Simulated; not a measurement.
Bi$_{2}$Se$_{3}$: single-point calculation

The run: single-point calculation of Bi$_{2}$Se$_{3}$ (R-3m, 5 atoms in the cell). Method and program: DFT PBEsol, scalar-relativistic, plane waves, PAW, no spin polarisation.

The structure derives from an entry of the Crystallography Open Database. Figures and captions count atoms from 1; the log counts them from 0 in places.

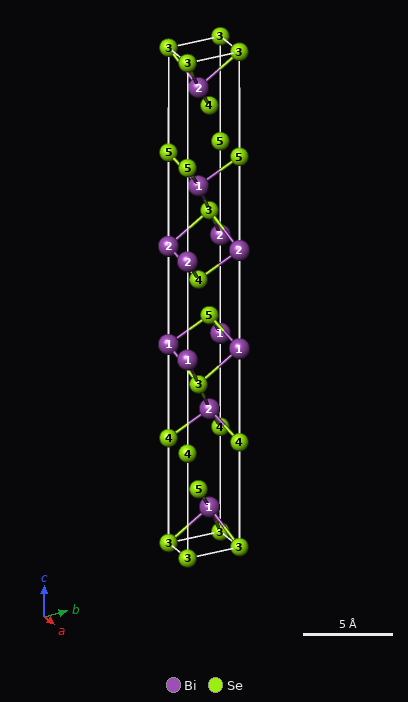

**Figure 1.** The structure (ball-and-stick view of the cell 3 times as large as that of the calculation, set on its symmetry axes, seen slightly off an axis; atoms are numbered from 1 in the order of the input). Near neighbours in the crystal (not all of them lie inside the picture): Bi has 6 Se at 2.85 to 3.07 Å; Se has 6 Bi at 3.07 Å; Se has 3 Bi at 2.85 Å.

**The input**
```yaml
crystal:
  lattice:
    - [2.0714992968, 1.1959806766, 9.54533]
    - [-2.0714992968, 1.1959806766, 9.54533]
    - [0.0, -2.3919613533, 9.54533]
  atoms:
    - { symbol: Bi, position: [0.4008, 0.4008, 0.4008] }
    - { symbol: Bi, position: [0.5992, 0.5992, 0.5992] }
    - { symbol: Se, position: [0.0, 0.0, 0.0] }
    - { symbol: Se, position: [0.2117, 0.2117, 0.2117] }
    - { symbol: Se, position: [0.7883, 0.7883, 0.7883] }
basis:
  ecutwfc: 420
kpoints:
  mp_grid: { grid: [12, 12, 12] }
hamiltonian:
  xc: pbesol
scf:
  occupations: { method: gaussian, width: 0.03 }
output:
  forces: true
  stress: true
  eigenvalues: true
```

Launch command:
```bash
dft run input.yaml --threads 1 --pin off --max-ram 2560MiB --backend cpu --events-out ev --progress --plain --runs-dir out
```

**Log**
```
basis.fft_grid_basis auto: the FFT boxes are laid along the combinations [[1, 0, -1], [0, 1, -1], [0, 0, 1]] of the cell's own vectors, 4.143, 4.143 and 9.840 Å long. The dense box has 30×30×72 points. Along the cell's own vectors, as sized, it would have 72×72×72, 5.76 times as many. Of the 12 symmetry operations that the crystal satisfies within crystal.symmetry.tolerance (time reversal apart; of a slab, those that keep its plane) the dense box along the cell's own vectors carries 12, and the one as laid loses 8 of those. basis.fft_grid_basis: typed keeps the cell's own vectors: state it where this run's energies or levels are differenced outside the engine with another run's, or held beside a run that keeps those vectors.
Engine: dft, x86_64-unknown-linux-gnu
Pseudopotentials: kind: paw
Pseudopotential: Bi, paw, valence charge 15, recommended cutoff 420 eV (normal), Bi.paw
Pseudopotential: Se, paw, valence charge 16, recommended cutoff 420 eV (normal), Se.paw
Functional definition: PBEsol
  exchange = pbesol_x
  correlation = pbesol_c
Crystal: 5 atoms, lattice volume = 141.890 Å³
Basis set: ecut = 420 eV, 2743 PW (Γ), FFT grids on a1−a3, a2−a3, a3, exchange–correlation on 60×60×144 points (8 copies of the dense FFT grid, shifted against one another)
Bands: 47, of which v1, the nominal top of the filled ones, is band 39 counted from 1 (38 counted from 0)
Symmetry: 12 space group operations
Space group: R-3m (ITA 166), of the structure as read, at distance tolerance 5.2e-5 Å
k-points: 189 of 1728
Non-local potential: Bi, projectors of the file, l = 0: 2, l = 1: 2, l = 2: 2, l = 3: 2
Non-local potential: Se, projectors of the file, l = 0: 2, l = 1: 2, l = 2: 3, l = 3: 1
PAW form: soft (Blöchl's): semilocal exchange-correlation on the pseudo side does not see the compensation charge
PAW frozen core: Bi, regenerated for the run's functional, and the local potential with it (the file was generated under x = pbe(κ = 0.804, μ = 0.2195149727645171), c = pbe(β = 0.06672455060314922))
PAW frozen core: Se, regenerated for the run's functional, and the local potential with it (the file was generated under x = pbe(κ = 0.804, μ = 0.2195149727645171), c = pbe(β = 0.06672455060314922))
PAW one-centre angular grid: Bi, 590 points (default); XC on 64 Gauss nodes
PAW one-centre angular grid: Se, 590 points (default); XC on 64 Gauss nodes
Initial density: superposition of atomic densities (neutral atoms: chi_scale 0, normalization atom), corrected by the library's trained network
Initial wavefunctions: pseudopotential atomic-orbital guess
Functional: x = pbesol(κ = 0.804, μ = 0.12345679012345678), c = pbesol(β = 0.046)
SCF iter   1: F=—  HF=-40758.520244 eV  |F-HF|=—  |Δ(HF+E_count)|=         —  Δρ=3.03e-3  dr2=3.43e-2  ethr=1.77e-3  ⟨swp⟩=7.9  Hψ=35574  notcnv=0  defer=23
preconditioner: auto → Resta (q_TF=auto, 2.469 Å⁻¹)  ε∞=4.1  [insulator: Δε(μ)=0.087 eV  Ē_g=9.313 eV  σ=0.030 eV  W_gap=0.96  n_scr=36 (ndim 8)  ℏωp=16.5 eV  f_vac=0.033  D(μ)=0.01/eV (n_scr^D=0)  ε∞_Penn≈4.1]
SCF iter   2: F=—  HF=-40758.511661 eV  |F-HF|=—  |Δ(HF+E_count)|=   8.58e-3  Δρ=1.25e-3  dr2=4.26e-3  ethr=4.40e-5  ⟨swp⟩=2.8  Hψ=15302  notcnv=0  defer=285
SCF iter   3: F=—  HF=-40758.511166 eV  |F-HF|=—  |Δ(HF+E_count)|=   4.95e-4  Δρ=6.54e-4  dr2=9.44e-4  ethr=5.46e-6  ⟨swp⟩=1.9  Hψ=9873  notcnv=0  defer=96
automatic band count: iteration 3 solves 46 bands in place of 47: the levels show a gap, and the empty bands left out lie too high to hold charge; the band table lists the bands solved (type scf.n_extra_bands for more)
SCF iter   4: F=—  HF=-40758.511128 eV  |F-HF|=—  |Δ(HF+E_count)|=   3.77e-5  Δρ=2.47e-4  dr2=1.06e-4  ethr=1.21e-6  ⟨swp⟩=3.0  Hψ=14392  notcnv=0  defer=96
SCF iter   5: F=—  HF=-40758.511155 eV  |F-HF|=—  |Δ(HF+E_count)|=   2.65e-5  Δρ=9.09e-5  dr2=1.25e-5  ethr=1.36e-7  ⟨swp⟩=2.0  Hψ=10361  notcnv=0  defer=96
SCF iter   6: F=—  HF=-40758.511164 eV  |F-HF|=—  |Δ(HF+E_count)|=   9.39e-6  Δρ=2.04e-5  dr2=8.18e-7  ethr=1.61e-8  ⟨swp⟩=2.1  Hψ=15691  notcnv=0  defer=96
SCF iter   7: F=—  HF=-40758.511165 eV  |F-HF|=—  |Δ(HF+E_count)|=   4.99e-7  Δρ=9.96e-6  dr2=1.58e-7  ethr=1.28e-10  ⟨swp⟩=7.8  Hψ=39435  notcnv=0
SCF iter   8: F=-40758.511165 eV  HF=-40758.511165 eV  |F-HF|=7.58e-9  |Δ(HF+E_count)|=   2.22e-7  Δρ=1.98e-6  dr2=6.46e-9  ethr=1.28e-10  ⟨swp⟩=5.5  Hψ=34537  notcnv=0
SCF 1 converged in 8 iterations: F = -40758.511165 eV  dr2 = 6.46e-9
  greatest PAW one-centre occupation: 1.000 electrons in one spin orbital (limit 2), on the Se atom at site 4 (counted from 0), in its partial waves of l = 2
```

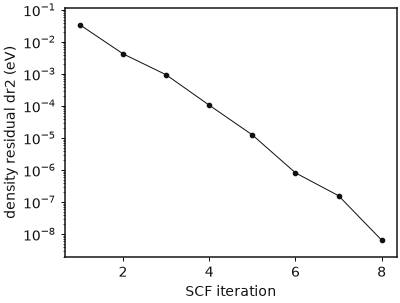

**Figure 2.** Convergence of the self-consistent field: density residual dr2 against the SCF iteration. The residual falls at every step.

```
SCF converged after 8 iterations
Free energy (F): -40758.511165 eV
Harris-Foulkes:  -40758.511165 eV  (|F-HF|=7.58e-9)
Internal energy: -40758.511165 eV  (E = F + TS)
E sigma→0 (E₀):  -40758.511165 eV
Entropy (-TS):   -0.000000 eV (-0.000 meV/atom)
Fermi energy:    9.003156 eV
--- Per-component energies (eV) ---
  E_band       = -1350.608787
  E_kinetic    = 957.436228
  E_local      = -10369.284188  (includes V_loc(G=0)·N_el)
  E_nonlocal   = -650.099510
  E_hartree    = 4607.765490
  E_xc         = -611.493330
  E_vxc        = -583.386154  (∫ρ·V_xc dr)
  E_paw        = -26621.658652  (= ΣΔE_a)
  E_vpaw       = 79.195485  (= ΣTr[D̂ρ^β])
  E_aug_tail   = -0.002711  (compensation charges beyond the density's cutoff)
  E_ewald      = -8074.379348
  E_core_change = 3.204856  (= ΣΔE_core)
  E_smearing   = -0.000000  (= −TS)
  E_closure    = -0.000000  (closes the sum)
  Σ components = -40758.511165   (vs F -40758.511165, Δ=0.00e0)
--- Forces (eV/Å), atoms counted from 1 ---
  atom   1  Bi     0.00000000     0.00000000    -0.15171538
  atom   2  Bi     0.00000000    -0.00000000     0.15171538
  atom   3  Se    -0.00000000     0.00000000     0.00000000
  atom   4  Se     0.00000000     0.00000000    -0.05358811
  atom   5  Se     0.00000000    -0.00000000     0.05358811
  max |Σ_I F_I| component: 2.78e-17 eV/Å
--- Stress (GPa, compression-positive) ---
       -0.334801       0.000000       0.000000
        0.000000      -0.334801      -0.000000
        0.000000      -0.000000      -0.269374
  P = ⅓ Tr σ = -0.3130 GPa (-3.130 kbar)
--- Band table (eV; the first three rows and the last of 189) ---
  k-point 0: bands = ["-38.5096", "-38.5096", "-38.5094", "-38.5094", "-38.5029", "-38.5029", "-38.5023", "-38.5023", "-38.4994", "-38.4992", "-38.3775", "-38.3694", "-38.3694", "-38.3393", "-38.3393", "-14.1076", "-14.1076", "-14.1056", "-14.1056", "-14.0953", "-14.0927", "-14.0851", "-14.0851", "-14.0822", "-14.0822", "-5.5247", "-4.7920", "-3.9196", "-0.6057", "0.1587", "6.7187", "6.8090", "7.0599", "7.0599", "7.0670", "7.0670", "7.7291", "7.7291", "8.9358", "9.0705", "10.2956", "10.2956", "11.0087", "11.6269", "11.6269", "14.6816"]
  k-point 1: bands = ["-38.5096", "-38.5096", "-38.5094", "-38.5093", "-38.5029", "-38.5029", "-38.5023", "-38.5023", "-38.4994", "-38.4992", "-38.3775", "-38.3694", "-38.3694", "-38.3393", "-38.3393", "-14.1087", "-14.1065", "-14.1060", "-14.1040", "-14.0942", "-14.0917", "-14.0860", "-14.0852", "-14.0831", "-14.0821", "-5.4611", "-4.7375", "-3.8816", "-0.6445", "0.0864", "6.1953", "6.2904", "6.7372", "7.0629", "7.2400", "7.4156", "7.6131", "7.6829", "8.5181", "9.6490", "10.4967", "10.5377", "11.2692", "11.4805", "11.6163", "14.5953"]
  k-point 2: bands = ["-38.5096", "-38.5095", "-38.5094", "-38.5093", "-38.5029", "-38.5029", "-38.5023", "-38.5023", "-38.4994", "-38.4992", "-38.3774", "-38.3694", "-38.3694", "-38.3393", "-38.3393", "-14.1120", "-14.1092", "-14.1018", "-14.0998", "-14.0920", "-14.0894", "-14.0875", "-14.0852", "-14.0848", "-14.0818", "-5.2728", "-4.5799", "-3.7748", "-0.7778", "-0.1265", "5.5591", "5.6601", "6.2550", "6.3840", "6.9734", "7.6250", "7.6289", "7.8353", "8.2576", "10.2452", "10.6634", "10.9872", "11.0853", "11.6671", "12.2972", "13.9546"]
  k-point 188: bands = ["-38.5096", "-38.5096", "-38.5094", "-38.5094", "-38.5029", "-38.5029", "-38.5023", "-38.5023", "-38.4994", "-38.4992", "-38.3775", "-38.3694", "-38.3694", "-38.3393", "-38.3393", "-14.1076", "-14.1076", "-14.1056", "-14.1056", "-14.0951", "-14.0929", "-14.0851", "-14.0851", "-14.0821", "-14.0821", "-5.3636", "-5.1295", "-3.6246", "-1.0505", "0.5366", "6.2327", "6.9458", "6.9458", "7.3068", "7.3068", "7.3618", "7.5575", "7.5575", "8.4569", "9.5200", "10.6088", "10.6088", "10.9394", "11.2829", "11.2829", "14.6381"]
```

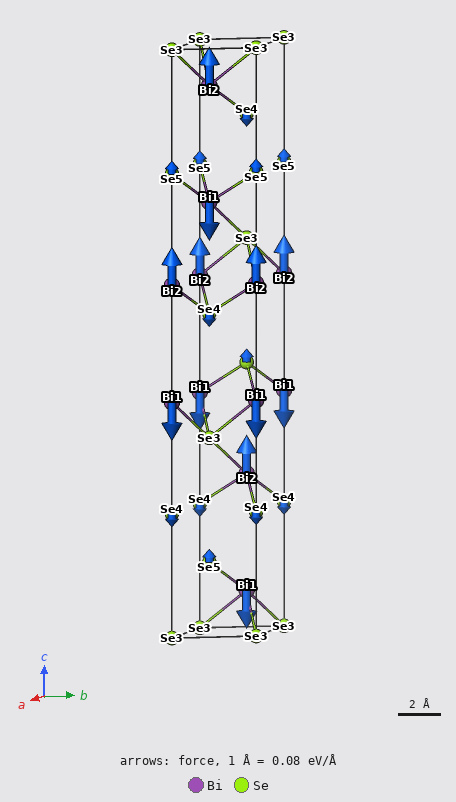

**Figure 3.** Forces on the atoms as blue arrows (ball-and-stick view of the cell 3 times as large as that of the calculation, set on its symmetry axes, seen slightly off an axis; atoms are numbered from 1 in the order of the input). The largest act on Bi1, Bi2 (0.15 eV/Å); Se4, Se5 (0.05 eV/Å). The geometry is not a stationary point of this energy.

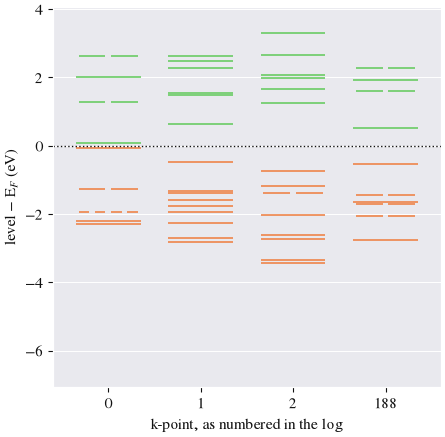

**Figure 4.** Kohn–Sham levels near the Fermi level (dotted) at the few k-points that the log prints; levels within 0.02 eV of each other stand side by side. Among these points the highest filled and lowest empty levels are 0.13 eV apart, which is the gap on the mesh.

**Summary**

```tsv
quantity	value
outcome	converged
space group (tolerance 0.01 Å)	R-3m (166)
electrons treated	78
free energy	−40758.5112 eV
Fermi energy	9.003 eV
gap on the k-point mesh	0.13 eV
pressure	−0.31 GPa
largest force (length of the vector)	0.152 eV/Å
hardware	1 thread of Intel Xeon @ 2.50GHz (Skylake/Cascade Lake), 189 GiB of memory available, shared host
wall time	2.2 min
peak memory	1 GiB
```

**Notes**

Spin–orbit coupling is left out, which matters for Bi.
